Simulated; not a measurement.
# The crystal structure of NaHO

NaHO in the orthorhombic space group Cmcm; a = 3.335 Å, b = 10.439 Å and c = 3.288 Å. The picture shows the structure after relaxing cell and atoms with LDA.

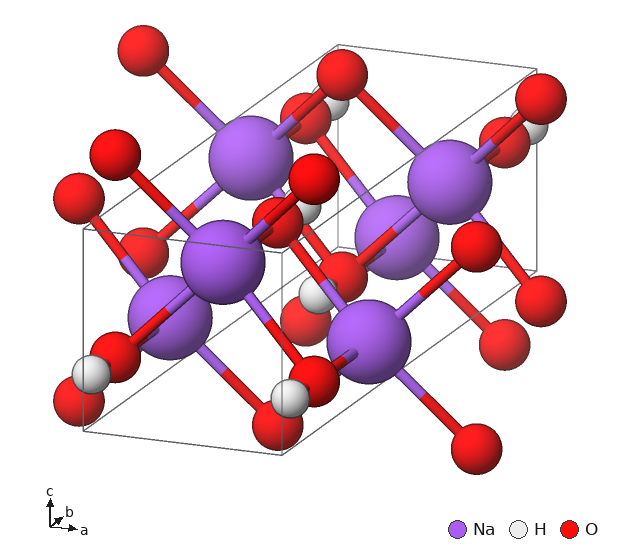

Thin lines mark the conventional cell. Atoms beyond the cell are drawn where they complete the neighbours of those inside.

**By how many O atoms is Na surrounded, and in which shape?** Five O, at the corners of a square pyramid, one at 2.24 Å and four at 2.37 Å.

**How many O atoms surround each H, and how far away?** One O, 0.98 Å away.

Run time: 14 s on 4 threads of Arm Neoverse V1, shared host (cell relaxation, LDA, NaHO, 6 atoms, k-mesh 6×6×6, cutoff 420 eV).
